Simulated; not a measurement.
# WNH (septet): wB97M-V, B2PLYP over vertical spin and charge gaps, def2-QZVPP

Aim: run WNH (septet) with these functionals over vertical spin and charge gaps, and hold them against the top wave-function level at the same points.

Method: def2-QZVPP, all electrons in the functionals, frozen cores in the correlation of double hybrids and RPA; program: unnamed code, Gaussian basis.

To be run: wB97M-V, B2PLYP, at charge 0, septet; charge 0, quintet; charge 0, nonet; charge 1, sextet; charge 1, octet.

### 1 The system

The geometry is a PBE0/def2-TZVP stationary point (not a proven minimum). No spin-orbit coupling is included. Elements past krypton take def2 core potentials.

3 atoms, charge 0, spin multiplicity 7.

Atoms are counted from 1 here; the program's logs count them from 0.

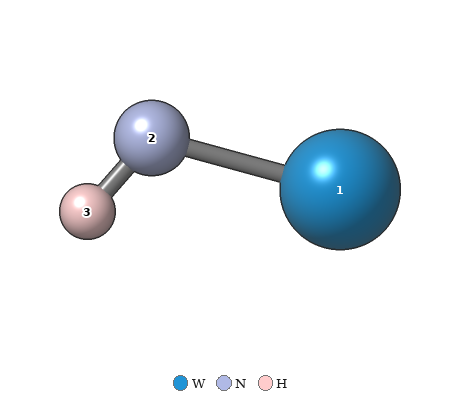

The geometry (tungsten blue, nitrogen light blue, hydrogen pink); atoms are numbered from 1 in the order of the file.

No dispersion term is added; wB97M-V holds VV10 nonlocal correlation.

The geometry shown and the zero of energy belong to the point charge 0, septet. The yardstick, UCCSD(T), and other wave-function levels (R restricted, U unrestricted, valence and pair active spaces) come from earlier runs.

### 2 wB97M-V, charge 0, septet

The input, in.yaml:

```yaml
crystal:
  periodic: [false, false, false]
  atoms:
    - {symbol: W, position_ang: [0.000000, 0.005869, 0.157615]}
    - {symbol: N, position_ang: [0.000000, -0.131830, -1.895665]}
    - {symbol: H, position_ang: [0.000000, 0.761470, -2.404753]}
basis:
  gaussian: {orbitals: "def2-QZVPP.json"}
magnetization: {spin_polarized: true, initial_magnetization: 6}
hamiltonian: {xc: {name: wB97M-V}}
output: {orbitals: {seedname: orbitals}}
```

Run with:

```sh
> dft run in.yaml --threads 2 --pin off --events-out ev --progress --plain --max-ram 24576MiB --backend cuda --devices 0, --max-vram 18GiB
```

What it wrote:

```text
Functional definition: wB97M-V
  name "wB97M-V"
  cite "Mardirossian & Head-Gordon, J. Chem. Phys. 144, 214110 (2016) doi:10.1063/1.4952647"
  cite "Becke, J. Chem. Phys. 107, 8554 (1997) doi:10.1063/1.475007"
  cite "Vydrov & Van Voorhis, J. Chem. Phys. 133, 244103 (2010) doi:10.1063/1.3521275"
  # Of w^i u^j: cxij and so on, Table III.
  parameter omega = 0.3/bohr
  parameter cx = 0.15
  parameter cx01 = 1.007
  parameter cx10 = 0.259
  parameter css00 = 0.443
  parameter css04 = -1.437
  parameter css10 = -4.535
  parameter css20 = -3.390
  parameter css43 = 4.278
  parameter cos00 = 1.000
  parameter cos10 = 1.358
  parameter cos20 = 2.924
  parameter cos21 = -8.812
  parameter cos60 = -1.390
  parameter cos61 = 9.142
  parameter b = 6.0
  parameter c = 0.01
  gx(w, u) = 1 - cx + cx01*u + cx10*w
  gss(w, u) = css00 + css04*u^4 + css10*w + css20*w^2 + css43*w^4*u^3
  gos(w, u) = cos00 + cos10*w + (cos20 + cos21*u)*w^2 + (cos60 + cos61*u)*w^6
  exchange = spin_sum(e_x_unif_sr(omega)*gx(b97_w, b97_u_x)) + cx*exact_x_sr(omega) + exact_x_lr(omega)
  correlation = spin_sum(e_c_pw_mod_same_spin*gss(b97_w, b97_u_same))
      + integral(e_c_pw_mod_opposite_spin*gos(b97_w_opposite, b97_u_opposite)) + vv10(b, c)
671 factors; their error is unknown
154 factors; integrals over basis functions are off by at most 5.5e-4 eV
mean field evaluation 1: about -3321.1792 eV, gradient 2.5e1 eV
mean field evaluation 2: about -3320.7211 eV, gradient 2.7e1 eV
mean field evaluation 4: about -3323.9504 eV, gradient 1.2e0 eV
mean field evaluation 8: about -3324.0097 eV, gradient 1.2e-1 eV
mean field evaluation 16: about -3324.0188 eV, gradient 3.6e-3 eV
mean field evaluation 32: about -3323.8939 eV, gradient 1.0e0 eV
mean field -3324.01882006 eV, -122.1554385363 hartree, gradient 2.7e-5 eV, S^2 12.007517; 4 other end points of the search recorded, 0 dependent functions left out
reference -3324.01886228 eV, -122.1554400878 hartree; 14, 8 occupied and 154, 160 virtual orbitals, 671 factors
Total energy: -3324.01886228 eV, -122.1554400878 hartree
```

It took 16 s on 1 × H100 (card shared with other runs) with 2 threads of AMD EPYC 7R13, shared host; peak host memory 0.95 GiB.

From the report: ⟨S²⟩ of the determinant 12.008 (pure septet: 12.00).

### 3 wB97M-V, charge 0, quintet

Changes to in.yaml since step 2:

```diff
@@ -8,3 +8,3 @@
   gaussian: {orbitals: "def2-QZVPP.json"}
-magnetization: {spin_polarized: true, initial_magnetization: 6}
+magnetization: {spin_polarized: true, initial_magnetization: 4}
 hamiltonian: {xc: {name: wB97M-V}}
```

The command is unchanged.

What it wrote:

```text
Functional definition: wB97M-V
  name "wB97M-V"
  cite "Mardirossian & Head-Gordon, J. Chem. Phys. 144, 214110 (2016) doi:10.1063/1.4952647"
  cite "Becke, J. Chem. Phys. 107, 8554 (1997) doi:10.1063/1.475007"
  cite "Vydrov & Van Voorhis, J. Chem. Phys. 133, 244103 (2010) doi:10.1063/1.3521275"
  # Of w^i u^j: cxij and so on, Table III.
  parameter omega = 0.3/bohr
  parameter cx = 0.15
  parameter cx01 = 1.007
  parameter cx10 = 0.259
  parameter css00 = 0.443
  parameter css04 = -1.437
  parameter css10 = -4.535
  parameter css20 = -3.390
  parameter css43 = 4.278
  parameter cos00 = 1.000
  parameter cos10 = 1.358
  parameter cos20 = 2.924
  parameter cos21 = -8.812
  parameter cos60 = -1.390
  parameter cos61 = 9.142
  parameter b = 6.0
  parameter c = 0.01
  gx(w, u) = 1 - cx + cx01*u + cx10*w
  gss(w, u) = css00 + css04*u^4 + css10*w + css20*w^2 + css43*w^4*u^3
  gos(w, u) = cos00 + cos10*w + (cos20 + cos21*u)*w^2 + (cos60 + cos61*u)*w^6
  exchange = spin_sum(e_x_unif_sr(omega)*gx(b97_w, b97_u_x)) + cx*exact_x_sr(omega) + exact_x_lr(omega)
  correlation = spin_sum(e_c_pw_mod_same_spin*gss(b97_w, b97_u_same))
      + integral(e_c_pw_mod_opposite_spin*gos(b97_w_opposite, b97_u_opposite)) + vv10(b, c)
671 factors; their error is unknown
154 factors; integrals over basis functions are off by at most 5.5e-4 eV
mean field evaluation 1: about -3314.2579 eV, gradient 4.8e1 eV
mean field evaluation 2: about -3235.5753 eV, gradient 1.2e2 eV
mean field evaluation 4: about -3324.7863 eV, gradient 3.8e0 eV
mean field evaluation 8: about -3325.0841 eV, gradient 7.9e-1 eV
mean field evaluation 16: about -3325.1938 eV, gradient 1.3e-1 eV
mean field evaluation 32: about -3325.1941 eV, gradient 6.8e-5 eV
mean field evaluation 64: about -3324.9692 eV, gradient 1.9e0 eV
mean field -3325.19406838 eV, -122.1986281154 hartree, gradient 4.5e-5 eV, S^2 6.440743; 6 other end points of the search recorded, 0 dependent functions left out
reference -3325.19411077 eV, -122.1986296732 hartree; 13, 9 occupied and 155, 159 virtual orbitals, 671 factors
Total energy: -3325.19411077 eV, -122.1986296732 hartree
```

It took 7.5 s on 1 × H100 (card shared with other runs) with 2 threads of AMD EPYC 7R13, shared host; peak host memory 0.95 GiB.

From the report: ⟨S²⟩ of the determinant 6.441 (pure quintet: 6.00).

From charge 0, septet: -113.4 kJ/mol.

### 4 wB97M-V, charge 0, nonet

Changes to in.yaml since step 3:

```diff
@@ -8,3 +8,3 @@
   gaussian: {orbitals: "def2-QZVPP.json"}
-magnetization: {spin_polarized: true, initial_magnetization: 4}
+magnetization: {spin_polarized: true, initial_magnetization: 8}
 hamiltonian: {xc: {name: wB97M-V}}
```

The command is unchanged.

What it wrote:

```text
Functional definition: wB97M-V
  name "wB97M-V"
  cite "Mardirossian & Head-Gordon, J. Chem. Phys. 144, 214110 (2016) doi:10.1063/1.4952647"
  cite "Becke, J. Chem. Phys. 107, 8554 (1997) doi:10.1063/1.475007"
  cite "Vydrov & Van Voorhis, J. Chem. Phys. 133, 244103 (2010) doi:10.1063/1.3521275"
  # Of w^i u^j: cxij and so on, Table III.
  parameter omega = 0.3/bohr
  parameter cx = 0.15
  parameter cx01 = 1.007
  parameter cx10 = 0.259
  parameter css00 = 0.443
  parameter css04 = -1.437
  parameter css10 = -4.535
  parameter css20 = -3.390
  parameter css43 = 4.278
  parameter cos00 = 1.000
  parameter cos10 = 1.358
  parameter cos20 = 2.924
  parameter cos21 = -8.812
  parameter cos60 = -1.390
  parameter cos61 = 9.142
  parameter b = 6.0
  parameter c = 0.01
  gx(w, u) = 1 - cx + cx01*u + cx10*w
  gss(w, u) = css00 + css04*u^4 + css10*w + css20*w^2 + css43*w^4*u^3
  gos(w, u) = cos00 + cos10*w + (cos20 + cos21*u)*w^2 + (cos60 + cos61*u)*w^6
  exchange = spin_sum(e_x_unif_sr(omega)*gx(b97_w, b97_u_x)) + cx*exact_x_sr(omega) + exact_x_lr(omega)
  correlation = spin_sum(e_c_pw_mod_same_spin*gss(b97_w, b97_u_same))
      + integral(e_c_pw_mod_opposite_spin*gos(b97_w_opposite, b97_u_opposite)) + vv10(b, c)
671 factors; their error is unknown
154 factors; integrals over basis functions are off by at most 5.5e-4 eV
mean field evaluation 1: about -3317.9670 eV, gradient 1.9e1 eV
mean field evaluation 2: about -3319.2759 eV, gradient 1.2e1 eV
mean field evaluation 4: about -3319.9484 eV, gradient 7.3e-1 eV
mean field evaluation 8: about -3319.9685 eV, gradient 7.5e-2 eV
mean field evaluation 16: about -3319.9785 eV, gradient 4.2e-3 eV
mean field evaluation 32: about -3319.2361 eV, gradient 4.7e0 eV
mean field -3319.97853253 eV, -122.0069607082 hartree, gradient 4.3e-5 eV, S^2 20.006081; 3 other end points of the search recorded, 0 dependent functions left out
reference -3319.97857479 eV, -122.0069622613 hartree; 15, 7 occupied and 153, 161 virtual orbitals, 671 factors
Total energy: -3319.97857479 eV, -122.0069622613 hartree
```

Wall time 14 s (1 × H100 (card shared with other runs) with 2 threads of AMD EPYC 7R13, shared host); peak host memory 0.93 GiB.

From the report: ⟨S²⟩ of the determinant 20.006 (pure nonet: 20.00).

From charge 0, septet: +389.8 kJ/mol.

### 5 wB97M-V, charge 1, sextet

Changes to in.yaml since step 4:

```diff
@@ -8,3 +8,4 @@
   gaussian: {orbitals: "def2-QZVPP.json"}
-magnetization: {spin_polarized: true, initial_magnetization: 8}
+total_charge: 1
+magnetization: {spin_polarized: true, initial_magnetization: 5}
 hamiltonian: {xc: {name: wB97M-V}}
```

The command is unchanged.

What it wrote:

```text
Functional definition: wB97M-V
  name "wB97M-V"
  cite "Mardirossian & Head-Gordon, J. Chem. Phys. 144, 214110 (2016) doi:10.1063/1.4952647"
  cite "Becke, J. Chem. Phys. 107, 8554 (1997) doi:10.1063/1.475007"
  cite "Vydrov & Van Voorhis, J. Chem. Phys. 133, 244103 (2010) doi:10.1063/1.3521275"
  # Of w^i u^j: cxij and so on, Table III.
  parameter omega = 0.3/bohr
  parameter cx = 0.15
  parameter cx01 = 1.007
  parameter cx10 = 0.259
  parameter css00 = 0.443
  parameter css04 = -1.437
  parameter css10 = -4.535
  parameter css20 = -3.390
  parameter css43 = 4.278
  parameter cos00 = 1.000
  parameter cos10 = 1.358
  parameter cos20 = 2.924
  parameter cos21 = -8.812
  parameter cos60 = -1.390
  parameter cos61 = 9.142
  parameter b = 6.0
  parameter c = 0.01
  gx(w, u) = 1 - cx + cx01*u + cx10*w
  gss(w, u) = css00 + css04*u^4 + css10*w + css20*w^2 + css43*w^4*u^3
  gos(w, u) = cos00 + cos10*w + (cos20 + cos21*u)*w^2 + (cos60 + cos61*u)*w^6
  exchange = spin_sum(e_x_unif_sr(omega)*gx(b97_w, b97_u_x)) + cx*exact_x_sr(omega) + exact_x_lr(omega)
  correlation = spin_sum(e_c_pw_mod_same_spin*gss(b97_w, b97_u_same))
      + integral(e_c_pw_mod_opposite_spin*gos(b97_w_opposite, b97_u_opposite)) + vv10(b, c)
671 factors; their error is unknown
154 factors; integrals over basis functions are off by at most 5.5e-4 eV
mean field evaluation 1: about -3307.2836 eV, gradient 4.6e1 eV
mean field evaluation 2: about -3279.4115 eV, gradient 8.6e1 eV
mean field evaluation 4: about -3316.4168 eV, gradient 2.4e0 eV
mean field evaluation 8: about -3316.4904 eV, gradient 1.4e-1 eV
mean field evaluation 16: about -3316.5016 eV, gradient 1.7e-2 eV
mean field evaluation 32: about -3316.4999 eV, gradient 4.6e-1 eV
mean field evaluation 64: about -3316.4432 eV, gradient 6.0e-1 eV
mean field -3316.50193065 eV, -121.8791979455 hartree, gradient 7.7e-6 eV, S^2 8.756992; 8 other end points of the search recorded, 0 dependent functions left out
reference -3316.50197222 eV, -121.8791994734 hartree; 13, 8 occupied and 155, 160 virtual orbitals, 671 factors
Total energy: -3316.50197222 eV, -121.8791994734 hartree
```

Wall time 32 s (1 × H100 (card shared with other runs) with 2 threads of AMD EPYC 7R13, shared host); peak host memory 0.96 GiB.

From the report: ⟨S²⟩ of the determinant 8.757 (pure sextet: 8.75).

From charge 0, septet: +725.3 kJ/mol.

### 6 wB97M-V, charge 1, octet

Changes to in.yaml since step 5:

```diff
@@ -9,3 +9,3 @@
 total_charge: 1
-magnetization: {spin_polarized: true, initial_magnetization: 5}
+magnetization: {spin_polarized: true, initial_magnetization: 7}
 hamiltonian: {xc: {name: wB97M-V}}
```

The command is unchanged.

What it wrote:

```text
Functional definition: wB97M-V
  name "wB97M-V"
  cite "Mardirossian & Head-Gordon, J. Chem. Phys. 144, 214110 (2016) doi:10.1063/1.4952647"
  cite "Becke, J. Chem. Phys. 107, 8554 (1997) doi:10.1063/1.475007"
  cite "Vydrov & Van Voorhis, J. Chem. Phys. 133, 244103 (2010) doi:10.1063/1.3521275"
  # Of w^i u^j: cxij and so on, Table III.
  parameter omega = 0.3/bohr
  parameter cx = 0.15
  parameter cx01 = 1.007
  parameter cx10 = 0.259
  parameter css00 = 0.443
  parameter css04 = -1.437
  parameter css10 = -4.535
  parameter css20 = -3.390
  parameter css43 = 4.278
  parameter cos00 = 1.000
  parameter cos10 = 1.358
  parameter cos20 = 2.924
  parameter cos21 = -8.812
  parameter cos60 = -1.390
  parameter cos61 = 9.142
  parameter b = 6.0
  parameter c = 0.01
  gx(w, u) = 1 - cx + cx01*u + cx10*w
  gss(w, u) = css00 + css04*u^4 + css10*w + css20*w^2 + css43*w^4*u^3
  gos(w, u) = cos00 + cos10*w + (cos20 + cos21*u)*w^2 + (cos60 + cos61*u)*w^6
  exchange = spin_sum(e_x_unif_sr(omega)*gx(b97_w, b97_u_x)) + cx*exact_x_sr(omega) + exact_x_lr(omega)
  correlation = spin_sum(e_c_pw_mod_same_spin*gss(b97_w, b97_u_same))
      + integral(e_c_pw_mod_opposite_spin*gos(b97_w_opposite, b97_u_opposite)) + vv10(b, c)
671 factors; their error is unknown
154 factors; integrals over basis functions are off by at most 5.5e-4 eV
mean field evaluation 1: about -3312.0526 eV, gradient 2.7e1 eV
mean field evaluation 2: about -3313.7185 eV, gradient 1.6e1 eV
mean field evaluation 4: about -3314.6852 eV, gradient 7.6e-1 eV
mean field evaluation 8: about -3314.7062 eV, gradient 6.9e-2 eV
mean field evaluation 16: about -3314.7152 eV, gradient 3.4e-3 eV
mean field -3314.71524180 eV, -121.8135383415 hartree, gradient 5.0e-5 eV, S^2 15.756038; 0 other end points of the search recorded, 0 dependent functions left out
reference -3314.71528562 eV, -121.8135399519 hartree; 14, 7 occupied and 154, 161 virtual orbitals, 671 factors
Total energy: -3314.71528562 eV, -121.8135399519 hartree
```

Run time: 7 s. Hardware: 1 × H100 (card shared with other runs) with 2 threads of AMD EPYC 7R13, shared host; peak host memory 0.93 GiB.

From the report: ⟨S²⟩ of the determinant 15.756 (pure octet: 15.75).

From charge 0, septet: +897.7 kJ/mol.

(Part 1 of 2 ends here.)
